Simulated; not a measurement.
# MgO (Fm-3m): In_Mg, q = 0, part 2 of 2

Aim: the structure, spin and electronic states of In_Mg in MgO (Fm-3m) with charge 0. The model is a cell of 64 host atoms with 1 Mg taken out and 1 In put in.

Plane-wave PAW DFT, PBEsol; relaxation and single points of a defect supercell.

So far: The starting structure; Relaxing the atoms, PBEsol.

**3. Levels and charges at this geometry**

Level of this step: plane-wave PAW DFT, PBEsol; single point of a neutral defect supercell on the structure relaxed with PBEsol.

This run also reports how far each state near the gap is spread, and the spin density at the nuclei.

File q0_M1.point/input.yaml:

```yaml
crystal:
  checkpoint: "../q0_M1.relax_smeared.run"
  host: checkpoint
basis:
  ecutwfc: 420
  xc_grid: 2
hamiltonian:
  xc: pbesol
kpoints:
  mp_grid: { grid: [1, 1, 1] }
magnetization:
  spin_polarized: true
  initial_magnetization: 1
  spin_locking: { lock_magnetization: hard }
scf:
  occupations: { method: fermi_dirac, width: 0.01 }
  max_iter: 100
output:
  forces: true
  eigenvalues: true
  charged_corrections:
    epsilon: 3.25
    static_epsilon: 10.36
    defect_position: [0.5, 0.5, 0.5]
  eigenstates: { localisation: true }
  populations: true
  efg: {}
  band_densities: [{ bands: [v1, v1] }, { bands: [c1, c1] }]
  write_density: true
  write_potential: true
  volumetric_format: npy
checkpoint:
  read: "../q0_M1.relax_smeared.run"
  write: "../q0_M1.point.run"
  compress: false
  write_wavefunctions: false
  write_every: 100000
```

Command:

```sh
$ dft run input.yaml --threads 4 --pin off --max-ram 9420MiB --backend cpu --events-out ev --progress --plain --runs-dir out
```

Numbers of over 12 decimals in the logs are rounded to 6 here.

Output:

```text
[...]
Warning: the atoms were moved onto the symmetric positions of the space group found under crystal.symmetry.tolerance 1.0e-5 (fractional; [...]
Warning: at least one further symmetry operation maps every atom of the structure, as the run holds it, onto an atom to within 2.34e-5 (fractional), and is not used: no operation is sought that the atoms, as the run holds them, miss by more than 2.00e-5, [...]
Warning: 8 further operations each map every atom onto an atom to within the bar at which the run's group was sought, crystal.symmetry.tolerance = 1.0e-5 (fractional) or twice it, and were not used: together with those that the run uses (2 unitary) they do [...]
Warning: checkpoint.read: the run can stay near the saved state's solution: 53 site(s) moved relative to the saved geometry (max |Δs| = 7.481e-6 fractional); [...]
crystal.checkpoint: the structure is that of <dir>, a `relax` run, at its step 5: its result, under pbesol at a charge of 0 e; 64 atoms read, 0 with a starting moment; crystal.structure_sha256 for this input is
In: output.efg is read without spin–orbit coupling, which moves field gradients at and beside such atoms by some per cent and up to a factor of two; PAW files take it under magnetization.noncollinear and magnetization.spin_orbit
[...]
Crystal: 64 atoms, lattice volume = 598.645 Å³
Basis set: ecut = 420 eV, 11753 PW (Γ), exchange–correlation on 120×120×120 points (8 copies of the dense FFT grid, shifted against one another)
Bands: 322, of which v1, the nominal top of the filled ones, is band 258 counted from 1 (257 counted from 0)
Symmetry: 2 space group operations
[...]
k-points: 1
[...]
Starting moments: Σ|m| = 1 μB on 64 of 64 sites; this step starts from the density that it was given
[...]
SCF iter   2: F=-82835.351811 eV  HF=-82835.351811 eV  |F-HF|=4.37e-10  |Δ(HF+E_count)|=   5.76e-8  Δρ=5.08e-7 (↑5.08e-7 ↓4.85e-7)  dr2=3.16e-9  dr2_m=5.11e-10  M=1.000 μB ∫|m|=1.059 μB  ethr=1.48e-12  ⟨swp⟩=6.0  Hψ=4119  notcnv=0
SCF 1 converged in 2 iterations: F = -82835.351811 eV  dr2 = 3.16e-9
[...]
SCF converged after 2 iterations
Magnetization: 1.0000 μB (258.0000 up, 257.0000 down)
Absolute magnetization: 1.0423 μB (∫|ρ↑−ρ↓|, with the PAW one-centre terms)
[...]
Per-site moments (μB) at R_I (Å): [(0.00261826, 0.867980), (0.00258586, 0.867114), (0.00258623, 0.867133), [... 61 left out ...]
Free energy (F): -82835.351811 eV
[...]
Internal energy: -82835.351811 eV  (E = F + TS)
E sigma→0 (E₀):  -82835.351811 eV
Fermi energy:    12.366770 (↑ 13.261931, ↓ 10.348909) eV
[...]
--- Forces (eV/Å), atoms counted from 1 ---
  atom   1  Mg     0.00032081     0.00000000    -0.00016722
  atom   2  Mg     0.00017511     0.00145953     0.00111922
  [... 28 atoms left out ...]
  atom  31  O     -0.00801802     0.00000000     0.00022352
  [... 14 atoms left out ...]
  atom  46  O     -0.00018935    -0.00911579     0.00041091
  [... 6 atoms left out ...]
  atom  53  O     -0.00004871     0.00000000    -0.00809569
  [... 3 atoms left out ...]
  atom  57  In     0.00124211     0.00000000     0.00014718
  atom  58  Mg     0.00016702    -0.00643653    -0.00764006
  atom  59  Mg    -0.00639490     0.00000000    -0.00682946
  atom  60  Mg    -0.00688495    -0.00660283    -0.00006261
  atom  61  O     -0.00067203     0.00000000     0.00828595
  atom  62  O     -0.00018935     0.00911579     0.00041091
  atom  63  O      0.00765139     0.00000000     0.00022375
  [... 1 atom left out ...]
  max |Σ_I F_I| component: 2.27e-5 eV/Å
--- PAW observables at the nuclei: V_zz in 10²¹ V/m², potentials from the cell's mean, atoms counted from 1 ---
  [... 60 lines on atoms farther from the defect left out ...]
  atom  31  O  V_zz =    +2.171093   η = 0.0000   by run symmetry: allowed
            electrostatic potential = -623.930461 V   contact ρ = 2143.116922 e/Å³   contact ρ_s (e/Å³): all electrons +1.500220, valence +1.505529
  [... 28 lines on atoms farther from the defect left out ...]
  atom  46  O  V_zz =    +2.171910   η = 0.0001   by run symmetry: allowed
[...]
atom  53  O  V_zz =    +2.170941   η = 0.0001   by run symmetry: allowed
[...]
atom  57  In V_zz =    -0.007686   η = 0.4565   by run symmetry: allowed
[...]
atom  58  Mg V_zz =    +0.228308   η = 0.3084   by run symmetry: allowed
[...]
atom  59  Mg V_zz =    +0.228223   η = 0.3077   by run symmetry: allowed
[...]
atom  60  Mg V_zz =    +0.228177   η = 0.3085   by run symmetry: allowed
[...]
atom  61  O  V_zz =    +2.171305   η = 0.0002   by run symmetry: allowed
[...]
atom  62  O  V_zz =    +2.171910   η = 0.0001   by run symmetry: allowed
[...]
atom  63  O  V_zz =    +2.170552   η = 0.0001   by run symmetry: allowed
[...]
--- Band table (eV) ---
[...]
--- Löwdin populations: 64 sites ---
  site symbol       q [e]    m [muB]
     0     Mg      8.4810     0.0099
     1     Mg      8.4803     0.0089
  [... 28 atoms left out ...]
    30      O      7.2250     0.0355
  [... 14 atoms left out ...]
    45      O      7.2250     0.0355
  [... 6 atoms left out ...]
    52      O      7.2250     0.0355
  [... 3 atoms left out ...]
    56     In     12.3848     0.1777
    57     Mg      8.4657     0.0148
    58     Mg      8.4657     0.0148
    59     Mg      8.4657     0.0148
    60      O      7.2250     0.0355
    61      O      7.2250     0.0355
    62      O      7.2250     0.0355
  [... 1 atom left out ...]
  spilling = 0.009049 (of n_electrons = 515.000000)
--- Band densities, each state counted as filled ---
  window                                       electrons  max residual (eV)  cut levels
  bands: [v1, v1]                    1.000000 + 1.000000             1.6e-5           0
  bands: [c1, c1]                    1.000000 + 1.000000             9.9e-6           0
```

It took 16 s on 4 threads of Arm Neoverse V2, shared host; peak memory 1.3 GiB; 58 s of CPU time.

States next to the filling edge at the first k-point, on the run's own zero (eigenstates.tsv). The participation number counts the atoms that a state is spread over, of 64; bands count from 0.

```
spin  band  energy (eV)  occupation  participation  largest share on  share
down   251        7.682        1.00           10.8                O7   0.16
down   252        7.747        1.00           11.1               O63   0.16
down   253        7.747        1.00           11.1               O46   0.18
down   254        8.263        1.00           33.4                O6   0.04
down   255        8.263        1.00           33.8                O7   0.04
down   256        8.263        1.00           33.8                O5   0.04
down   257       12.424        0.00           30.0              In57   0.12
down   258       14.323        0.00           16.4              In57   0.20
down   259       15.553        0.00           29.7              In57   0.10
down   260       15.553        0.00           29.7              In57   0.10
down   261       15.553        0.00           26.5              In57   0.10
  up   252        7.692        1.00           13.1               O63   0.14
  up   253        7.692        1.00           13.1               O46   0.16
  up   254        8.252        1.00           33.1                O6   0.04
  up   255        8.252        1.00           33.6                O7   0.04
  up   256        8.252        1.00           33.6                O5   0.04
  up   257       12.310        1.00           26.7              In57   0.13
  up   258       14.214        0.00           18.0              In57   0.19
  up   259       15.444        0.00           27.6              In57   0.11
  up   260       15.444        0.00           27.6              In57   0.11
  up   261       15.444        0.00           24.8              In57   0.11
  up   262       15.944        0.00           50.2                O8   0.03
```

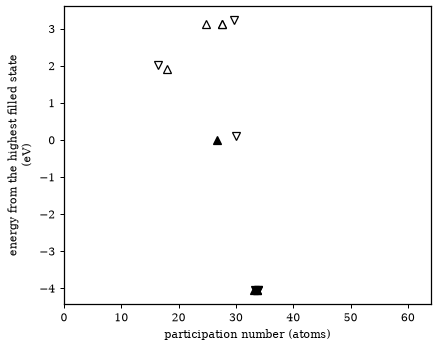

States next to the filling edge at the first k-point: energy against spread. Filled marks are occupied, open marks empty; triangles up and down are the spins.

Under PBEsol at the zone centre alone, the highest filled state is spin up, spread over 27 of 64 atoms, and the lowest empty one, 0.11 eV above it, is spin down, spread over 30 of 64 atoms.

Löwdin populations of the atoms near the centre, and their excess over far atoms of the same element, which can also hold differences between inequivalent host sites (the log counts sites from 0):

| atom | distance from the centre (Å) | electrons | excess |
| --- | --- | --- | --- |
| In57 | 0.00 | 12.385 | - |
| O63 | 2.19 | 7.225 | -0.156 |
| O61 | 2.19 | 7.225 | -0.156 |
| O62 | 2.19 | 7.225 | -0.156 |
| O46 | 2.19 | 7.225 | -0.156 |
| O53 | 2.19 | 7.225 | -0.156 |
| O31 | 2.19 | 7.225 | -0.156 |
| Mg59 | 3.02 | 8.466 | -0.015 |

The largest moments in the atoms' spheres: In57 0.06, O31 0.03, O62 0.03, O46 0.03, O61 0.03, O53 0.03 μB.

Contact couplings A = (2/3) μ0 ge μB gN μN ρs / (2S h), for each element's most abundant magnetic isotope:

| atom | isotope | distance from the centre (Å) | contact spin density (e/Å³) | A (MHz) |
| --- | --- | --- | --- | --- |
| In57 | 115In | 0.00 | 33.8 | 4932.1 |
| O31 | 17O | 2.19 | 1.50 | -134.8 |
| O46 | 17O | 2.19 | 1.50 | -134.8 |
| O62 | 17O | 2.19 | 1.50 | -134.8 |
| O61 | 17O | 2.19 | 1.50 | -134.8 |
| O53 | 17O | 2.19 | 1.50 | -134.7 |
| O63 | 17O | 2.19 | 1.50 | -134.7 |
| O47 | 17O | 4.71 | 0.573 | -51.5 |
| O55 | 17O | 4.71 | 0.573 | -51.5 |
| O37 | 17O | 4.72 | 0.573 | -51.5 |

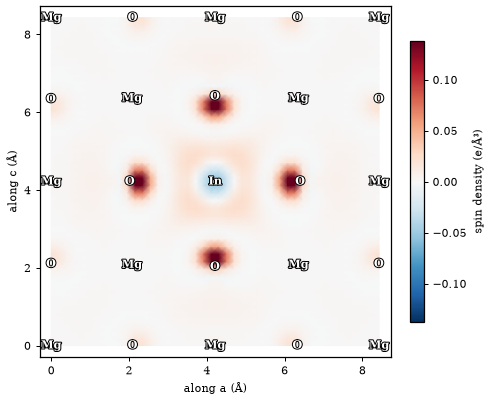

Spin density in the ac plane at fractional y = 0.500, through the centre, with atoms of Mg and O and In within 0.45 Å of it.

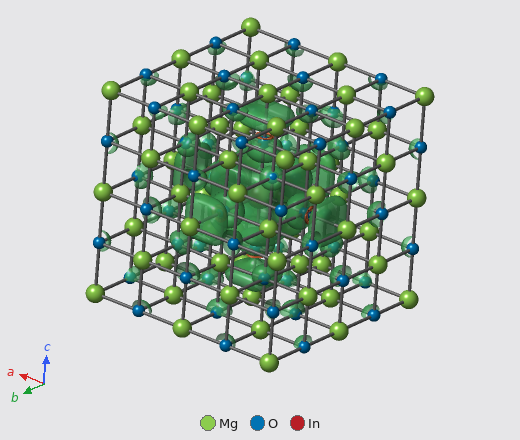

Surfaces of spin density = ±0.0033 e/Å³, which hold about 50 % of the integral of its size. The two colours are the two signs.

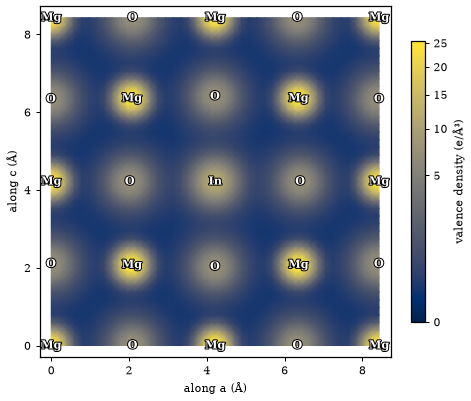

Valence density in the ac plane at fractional y = 0.500, through the centre, with atoms of Mg and O and In within 0.45 Å of it. It is the smooth field of the valence electrons, not physical close to the nuclei. The colour scale is stretched toward low values.

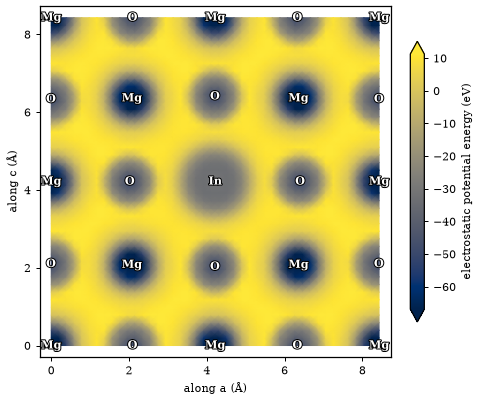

Electrostatic potential energy in the ac plane at fractional y = 0.500, through the centre, with atoms of Mg and O and In within 0.45 Å of it. With pseudopotentials it is smooth inside the atoms' cores, unlike the true potential.

**4. A variation**

The first relaxation is repeated from another random start, with a change in its input.

File q0_M1.try0/input.yaml:

```yaml
crystal:
  lattice:
    - [8.42797294, 0.0, 0.0]
    - [0.0, 8.42797294, 0.0]
    - [0.0, 0.0, 8.42797294]
  atoms:
    - { symbol: Mg, position: [0.0, 0.0, 0.0] }
    - { symbol: Mg, position: [0.0, 0.25, 0.25] }
[... 9 atom lines left out ...]
    - { symbol: Mg, position: [0.25, 0.25, 0.5] }
[... 6 atom lines left out ...]
    - { symbol: Mg, position: [0.25, 0.5, 0.25] }
[... 8 atom lines left out ...]
    - { symbol: Mg, position: [0.25, 0.75, 0.5] }
[... 2 atom lines left out ...]
    - { symbol: O, position: [0.25, 0.5, 0.5] }
[... 2 atom lines left out ...]
    - { symbol: Mg, position: [0.5, 0.25, 0.25] }
[... 7 atom lines left out ...]
    - { symbol: Mg, position: [0.5, 0.25, 0.75] }
[... 3 atom lines left out ...]
    - { symbol: O, position: [0.5, 0.25, 0.5] }
[... 6 atom lines left out ...]
    - { symbol: O, position: [0.5, 0.5, 0.25] }
[... 3 atom lines left out ...]
    - { symbol: In, position: [0.5, 0.5, 0.5] }
[... 3 atom lines left out ...]
    - { symbol: O, position: [0.5, 0.5, 0.75] }
    - { symbol: O, position: [0.5, 0.75, 0.5] }
    - { symbol: O, position: [0.75, 0.5, 0.5] }
    - { symbol: O, position: [0.75, 0.75, 0.75] }
  host:
    repeats: [2, 2, 2]
    atoms:
      - { symbol: Mg, position: [0.0, 0.0, 0.0] }
      - { symbol: Mg, position: [0.0, 0.5, 0.5] }
      # ... 6 more atoms of the perfect host
basis:
  ecutwfc: 420
  xc_grid: 2
hamiltonian:
  xc: pbesol
kpoints:
  mp_grid: { grid: [1, 1, 1] }
magnetization:
  spin_polarized: true
  initial_magnetization: 1
  spin_locking: { lock_magnetization: hard }
scf:
  occupations: { method: fermi_dirac, width: 0.01 }
  max_iter: 100
output:
  forces: true
  charged_corrections:
    epsilon: 3.25
    static_epsilon: 10.36
    defect_position: [0.5, 0.5, 0.5]
relax:
  f_tol: 0.01
  max_steps: 40
  random_displacement: { amplitude: 0.05, seed: 1189 }
  constraints:
    - { sites: [0, 1, 2, 3, 4, 5, 6, 7, 8, 9, 10, 12, 13, 14, 15, 16, 17, 19, 20, 21, 22, 23, 24, 25, 28, 29, 31, 32, 34, 35, 36, 37, 38, 39, 40, 42, 44, 46, 47, 48, 51, 53, 54, 55, 63], fix: xyz }
```

Output:

```text
[...]
Crystal: 64 atoms, lattice volume = 598.645 Å³
Basis set: ecut = 420 eV, 11753 PW (Γ), exchange–correlation on 120×120×120 points (8 copies of the dense FFT grid, shifted against one another)
Bands: 322, of which v1, the nominal top of the filled ones, is band 258 counted from 1 (257 counted from 0)
Symmetry: 1 space group operations
k-points: 1
[...]
Starting moments: Σ|m| = 1 μB on 64 of 64 sites
[...]
SCF iter   1: F=—  HF=-82836.922817 eV  |F-HF|=—  |Δ(HF+E_count)|=         —  Δρ=3.75e-2 (↑3.42e-2 ↓3.75e-2)  dr2=1.64e1  dr2_m=1.75e-2  M=1.000 μB ∫|m|=1.004 μB  β_m=0.30  ethr=3.10e-3  ⟨swp⟩=6.0  Hψ=2748  notcnv=0  defer=6
[...]
SCF iter   9: F=-82834.476889 eV  HF=-82834.476890 eV  |F-HF|=5.32e-7  |Δ(HF+E_count)|=   6.87e-7  Δρ=5.91e-6 (↑5.91e-6 ↓5.77e-6)  dr2=6.20e-7  dr2_m=7.43e-10  M=1.000 μB ∫|m|=1.050 μB  ethr=2.30e-10  ⟨swp⟩=3.5  Hψ=1434  notcnv=0
SCF 1 converged in 9 iterations: F = -82834.476889 eV  dr2 = 6.20e-7
[...]
relax step   1: F+E_penalty+E_count = -82834.47688934 eV  Δ(F+E_penalty+E_count) = +0.000e0 eV  max|allowed force component| = 2.204e0 eV/Å  Δτ_max = 0.0000 Å  (9 SCF iters, dr2 threshold 2.50e-6 eV, accepted)
[...]
relax step   2: F+E_penalty+E_count = -82835.06274251 eV  Δ(F+E_penalty+E_count) = -5.859e-1 eV  max|allowed force component| = 1.008e0 eV/Å  Δτ_max = 0.0653 Å  (5 SCF iters, dr2 threshold 1.00e-4 eV, accepted)
[...]
atom  31  O     -0.00959936     0.00003919    -0.00075113
  [... 2 atoms left out ...]
  atom  34  Mg    -0.00053149     0.00524373     0.00490804
  [... 7 atoms left out ...]
  atom  42  Mg     0.00045741     0.00542866    -0.00554632
  [... 3 atoms left out ...]
  atom  46  O      0.00046343    -0.00955609     0.00024215
  [... 6 atoms left out ...]
  atom  53  O      0.00063958     0.00023014    -0.00886172
  [... 3 atoms left out ...]
  atom  57  In    -0.00037911     0.00023200    -0.00079818
  [... 3 atoms left out ...]
  atom  61  O     -0.00046562    -0.00062118     0.00962943
  atom  62  O      0.00004322     0.00899460     0.00029120
  atom  63  O      0.00892910    -0.00037752     0.00042196
  [... 1 atom left out ...]
  max |Σ_I F_I| component: 7.87e-6 eV/Å
--- Band table (eV) ---
[...]
--- Relaxed structure (5 steps of the walk, 5 accepted, 0 SCFs on fresh bases) ---
  F+E_penalty+E_count = -82835.33691420 eV   max|allowed force component| = 9.629e-3 eV/Å
  atoms:
    - { symbol: Mg, position: [0.0, 0.0, 0.0] }
    - { symbol: Mg, position: [0.0, 0.25, 0.25] }
[...]
- { symbol: Mg, position: [0.246162, 0.246165, 0.499987] }
[...]
- { symbol: O, position: [0.240548, 0.500002, 0.500010] }
[...]
- { symbol: Mg, position: [0.500006, 0.246173, 0.246172] }
[...]
- { symbol: Mg, position: [0.499992, 0.246167, 0.753835] }
    [... 3 atoms left out ...]
    - { symbol: O, position: [0.499994, 0.240547, 0.499999] }
    [... 6 atoms left out ...]
    - { symbol: O, position: [0.499990, 0.500001, 0.240544] }
    [... 3 atoms left out ...]
    - { symbol: In, position: [0.500005, 0.500002, 0.500004] }
    [... 3 atoms left out ...]
    - { symbol: O, position: [0.500007, 0.500009, 0.759454] }
    - { symbol: O, position: [0.499999, 0.759461, 0.499998] }
    - { symbol: O, position: [0.759460, 0.500007, 0.499996] }
    [... 1 atom left out ...]
[key lines of the parts left out:]
SCF converged after 2 iterations
Magnetization: 1.0000 μB (258.0000 up, 257.0000 down)
Free energy (F): -82835.336914 eV
Fermi energy:    12.377234 (↑ 13.277484, ↓ 10.354930) eV
```

It took 33 s on 4 threads; peak memory 1.4 GiB; 2.2 min of CPU time.

The run converged with other settings, drawn as a test and not checked for convergence; the results below rest on the first set.

What was changed: neighbours alone relax (within 3.6 A).

Its energy stands 0.015 eV above that of the sound run.

From the caveats of place-levels on the PBEsol run of this state at the zone centre alone, each cut to its opening words:

- charge 0 (1 μB): its only k-point is the zone centre, where a defect's energies can be off by tenths of an eV or more
- charge 0 (1 μB): flagged: stability check not made

**5. Results**

```yaml
charge: 0
total_moment: 1.00 μB, locked in the input
energy_gained_in_the_first_finished_relaxation_of_this_state_as_set_up: 1.38 eV, from the randomly displaced start
largest_displacement_from_the_ideal_sites: 0.08 Å
neighbours_of_in57: O 2.19, O 2.19, O 2.19, O 2.19, O 2.19, O 2.19 Å
move_of_in57_off_its_site: 0.00 Å
highest_filled_state_at_the_first_k_point: spin up, spread over 27 of 64 atoms
lowest_empty_state_at_the_first_k_point: 0.11 eV above it, spin down, spread over 30 of 64 atoms
largest_contact_hyperfine_coupling: 4932 MHz (115In, In57)
```

In words: At charge 0 the cell relaxes by 1.38 eV from its start (a figure that depends in part on that start) in its first finished relaxation; after the last one (PBEsol) atoms stand up to 0.08 Å from the ideal sites; at the first k-point the highest filled state is spread over 27 of 64 atoms and the lowest empty one lies 0.11 eV above it. place-levels (PBEsol) holds charge 0 at 1 μB. The energy fell by 1.376 eV from the randomly displaced start; against the sites as typed, O31 ends farthest off, by 0.08 Å, once the mean shift is taken out. Keep in mind: sampling at the zone centre alone can move energies of charged and open-shell states by tenths of an eV or more in cells of this size; the images are only 8.4 Å apart; PBEsol makes the gap too small and tends to spread out bound carriers; spin–orbit coupling, which can matter with heavy atoms, is left out.

[Logs are printed without paths, hosts, clocks, repeated set-up lines and the standing remarks that a program may print on its own settings, such as how far it seeks lower states.]

[Hosts, paths, dates, database ids (printed as entryN), source tags and the programs' standing remarks are cut or masked in the printed files.]

[A defect's name tells the site on which it was built; relaxed atoms can leave that site.]

[For some hosts the program warned that the k-mesh of the response run may be too coarse for force constants and the static dielectric constant; such warnings are not shown here.]
